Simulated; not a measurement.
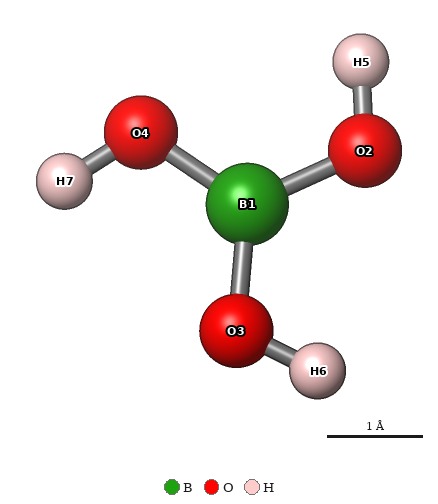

**Figure 1.** The input geometry (ball-and-stick view, seen at a tilt; atoms are numbered from 1 in the order of the input). Bond lengths as drawn: B–O 1.36 to 1.37 Å and H–O 0.96 Å.

**Geometry relaxation, with input and output: BH3O3**

The run: geometry relaxation of BH3O3. Method and program: RKS PBE0-D4/def2-TZVP.

Figures and captions count atoms from 1; the log counts them from 0 in places.

### The program's output
```
Functional definition: PBE0
  name "PBE0"
  cite "Adamo & Barone, J. Chem. Phys. 110, 6158 (1999) doi:10.1063/1.478522"
  cite "Perdew, Burke & Ernzerhof, Phys. Rev. Lett. 77, 3865 (1996) doi:10.1103/PhysRevLett.77.3865"
  parent pbe
  parameter a = 0.25
  parameter kappa = 0.804
  parameter beta = 0.06672455060314922
  exchange = (1 - a)*pbe_x(kappa = kappa, mu = beta*pi^2/3) + a*exact_x
  correlation = pbe_c(beta = beta)
754 factors; their error is unknown
mean field evaluation 1: about -6857.1992 eV, gradient 7.7e1 eV
mean field evaluation 2: about -6849.1415 eV, gradient 1.0e2 eV
mean field evaluation 4: about -6866.2623 eV, gradient 1.4e0 eV
mean field evaluation 8: about -6866.2809 eV, gradient 3.4e-1 eV
mean field evaluation 16: about -6866.2810 eV, gradient 3.6e-5 eV
mean field -6866.28098812 eV, -252.3311721811 hartree, gradient 3.6e-5 eV, S^2 0.000000; 0 other end points of the search recorded, 0 dependent functions left out
the calculation of the forces begins
reference -6866.28101319 eV, -252.3311731025 hartree; 16, 16 occupied and 126, 126 virtual orbitals, 754 factors
relax step   1: F+E_penalty+E_count = -6866.35061397 eV  Δ(F+E_penalty+E_count) = +0.000e0 eV  max|allowed force component| = 1.471e-1 eV/Å  Δτ_max = 0.0000 Å  (25 SCF iters, accepted)
these checks for a lower state are left out or cut short: starts, cluster_reference, orbital_swaps, neighbouring_geometries, increment
754 factors; their error is unknown
mean field -6866.28138920 eV, -252.3311869202 hartree, gradient 1.4e-5 eV, S^2 0.000000; 0 other end points of the search recorded, 0 dependent functions left out
the calculation of the forces begins
reference -6866.28141426 eV, -252.3311878413 hartree; 16, 16 occupied and 126, 126 virtual orbitals, 754 factors
relax step   2: F+E_penalty+E_count = -6866.35101650 eV  Δ(F+E_penalty+E_count) = -4.025e-4 eV  max|allowed force component| = 8.938e-2 eV/Å  Δτ_max = 0.0024 Å  (31 SCF iters, accepted)
these checks for a lower state are left out or cut short: starts, cluster_reference, orbital_swaps, neighbouring_geometries, increment
754 factors; their error is unknown
mean field -6866.28148358 eV, -252.3311903887 hartree, gradient 1.4e-5 eV, S^2 0.000000; 0 other end points of the search recorded, 0 dependent functions left out
the calculation of the forces begins
reference -6866.28150864 eV, -252.3311913096 hartree; 16, 16 occupied and 126, 126 virtual orbitals, 754 factors
relax step   3: F+E_penalty+E_count = -6866.35111221 eV  Δ(F+E_penalty+E_count) = -9.571e-5 eV  max|allowed force component| = 2.658e-2 eV/Å  Δτ_max = 0.0030 Å  (30 SCF iters, accepted)
these checks for a lower state are left out or cut short: starts, cluster_reference, orbital_swaps, neighbouring_geometries, increment
754 factors; their error is unknown
mean field evaluation 32: about -6866.2669 eV, gradient 1.7e-4 eV
mean field -6866.28152638 eV, -252.3311919618 hartree, gradient 1.4e-5 eV, S^2 0.000000; 0 other end points of the search recorded, 0 dependent functions left out
the calculation of the forces begins
reference -6866.28155144 eV, -252.3311928828 hartree; 16, 16 occupied and 126, 126 virtual orbitals, 754 factors
relax step   4: F+E_penalty+E_count = -6866.35115483 eV  Δ(F+E_penalty+E_count) = -4.262e-5 eV  max|allowed force component| = 5.832e-4 eV/Å  Δτ_max = 0.0020 Å  (31 SCF iters, accepted)
```

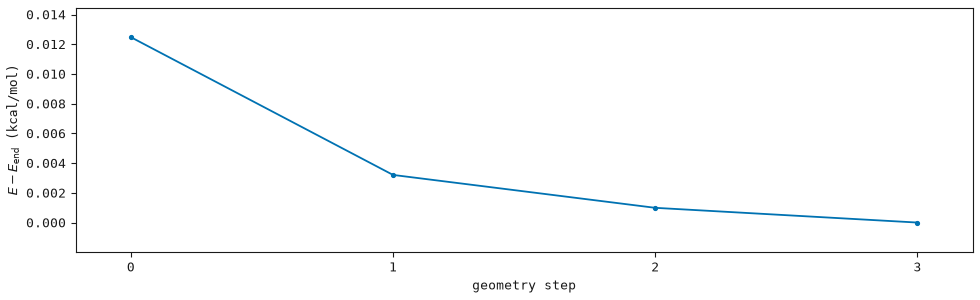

**Figure 2.** Progress of the relaxation, step by step (the first geometry is step 0 here and step 1 in the log). After 3 geometry steps the energy has fallen by 0.01 kcal/mol. The largest force component goes from 0.15 to 0.00058 eV/Å. The largest moves after the best rigid fit, 0.004 Å, are those of B1 and H5. Largest moves by element: B 0.004 Å, H 0.004 Å, O 0.002 Å. (Atoms are counted from 1 in the order of the input.)

```
754 factors; their error is unknown
mean field -6866.28152638 eV, -252.3311919618 hartree, gradient 1.4e-5 eV, S^2 0.000000; 1 other end points of the search recorded, 0 dependent functions left out
the calculation of the forces begins
reference -6866.28155144 eV, -252.3311928828 hartree; 16, 16 occupied and 126, 126 virtual orbitals, 754 factors
Total energy: -6866.35117989 eV, -252.3337516811 hartree
Atom 0 at    -0.470183    -0.347648    -1.566020 Å, force    -0.000035     0.000216    -0.000378 eV/Å
Atom 1 at    -0.366672    -0.712387    -2.878429 Å, force     0.000011     0.000033     0.000364 eV/Å
Atom 2 at     0.234497    -1.024582    -0.611365 Å, force    -0.000344     0.000350    -0.000450 eV/Å
Atom 3 at    -1.278340     0.694027    -1.208279 Å, force     0.000518    -0.000583     0.000334 eV/Å
Atom 4 at    -0.907168    -0.163881    -3.450853 Å, force    -0.000033     0.000012     0.000178 eV/Å
Atom 5 at     0.763813    -1.732199    -0.985219 Å, force     0.000071    -0.000148     0.000142 eV/Å
Atom 6 at    -1.266970     0.853207    -0.262126 Å, force    -0.000189     0.000119    -0.000189 eV/Å
Dipole moment:     0.000049     0.000031    -0.000049 e Å
```

### Trajectory as extended XYZ (Å, eV, eV/Å), 4 frames, from step=1 to step=4
```
7
Properties=species:S:1:pos:R:3:forces:R:3 step=1 energy=-6866.35061
B    -0.4740   -0.3455   -1.5665    0.1445  -0.1471   0.0789
O    -0.3661   -0.7135   -2.8770   -0.0305   0.0266  -0.0350
O     0.2329   -1.0264   -0.6119   -0.0541   0.0623  -0.0397
O    -1.2791    0.6948   -1.2073   -0.0481   0.0725   0.1052
H    -0.9045   -0.1663   -3.4529    0.0032  -0.0043  -0.0044
H     0.7655   -1.7309   -0.9873   -0.0148   0.0100  -0.0061
H    -1.2658    0.8544   -0.2593   -0.0003  -0.0200  -0.0989
7
Properties=species:S:1:pos:R:3:forces:R:3 step=2 energy=-6866.35102
B    -0.4716   -0.3457   -1.5663    0.0634  -0.0894   0.0384
O    -0.3665   -0.7132   -2.8776   -0.0129   0.0199  -0.0148
O     0.2335   -1.0253   -0.6116   -0.0253   0.0373  -0.0202
O    -1.2789    0.6944   -1.2071   -0.0233   0.0388   0.0228
H    -0.9055   -0.1657   -3.4526    0.0016  -0.0020   0.0003
H     0.7641   -1.7313   -0.9867   -0.0035   0.0005  -0.0037
H    -1.2662    0.8534   -0.2605   -0.0002  -0.0051  -0.0227
7
Properties=species:S:1:pos:R:3:forces:R:3 step=3 energy=-6866.35111
B    -0.4719   -0.3486   -1.5656    0.0170   0.0266  -0.0076
O    -0.3665   -0.7125   -2.8782   -0.0081  -0.0050   0.0025
O     0.2344   -1.0241   -0.6115   -0.0036  -0.0110   0.0051
O    -1.2784    0.6942   -1.2075   -0.0062  -0.0117  -0.0226
H    -0.9060   -0.1644   -3.4519   -0.0014   0.0011   0.0031
H     0.7636   -1.7314   -0.9860    0.0025  -0.0028   0.0017
H    -1.2662    0.8533   -0.2617   -0.0002   0.0028   0.0178
7
Properties=species:S:1:pos:R:3:forces:R:3 step=4 energy=-6866.35116
B    -0.4702   -0.3476   -1.5660    0.0000   0.0002  -0.0004
O    -0.3667   -0.7124   -2.8784    0.0000   0.0000   0.0004
O     0.2345   -1.0246   -0.6114   -0.0003   0.0003  -0.0004
O    -1.2783    0.6940   -1.2083    0.0005  -0.0006   0.0003
H    -0.9072   -0.1639   -3.4509    0.0000   0.0000   0.0002
H     0.7638   -1.7322   -0.9852    0.0001  -0.0001   0.0001
H    -1.2670    0.8532   -0.2621   -0.0002   0.0001  -0.0002
```

This output came from the following input.

### The input
```yaml
crystal:
  periodic: [false, false, false]
  atoms:
    - {symbol: B, position_ang: [-0.473993, -0.345542, -1.566504]}
    - {symbol: O, position_ang: [-0.366143, -0.713546, -2.877046]}
    - {symbol: O, position_ang: [0.232937, -1.026412, -0.611947]}
    - {symbol: O, position_ang: [-1.279076, 0.694808, -1.207292]}
    - {symbol: H, position_ang: [-0.904464, -0.166267, -3.452863]}
    - {symbol: H, position_ang: [0.765527, -1.730919, -0.987336]}
    - {symbol: H, position_ang: [-1.265811, 0.854414, -0.259303]}
basis:
  gaussian: {orbitals: def2-TZVP}
hamiltonian: {xc: pbe0, dispersion: d4}
relax: {f_tol: 0.005, max_steps: 200}
```

Launch command:
```bash
dft run in.yaml --threads 8 --pin off --events-out ev --progress --plain --max-ram 19148MiB
```

### Summary

| quantity | value |
| --- | --- |
| outcome | converged |
| total energy | −6866.3512 eV |
| mean-field energy | −6866.2816 eV |
| dispersion energy | −0.0696 eV |
| SCF solution under orbital rotations | stable |
| largest force (length of the vector) at the end | 0.001 eV/Å |
| dipole moment | 0.00 D |
| hardware | 8 threads of Intel Xeon, 63 GiB of memory available, shared host |
| wall time | 2.9 s (CPU time 18 s) |
| peak memory | 0.55 GiB |
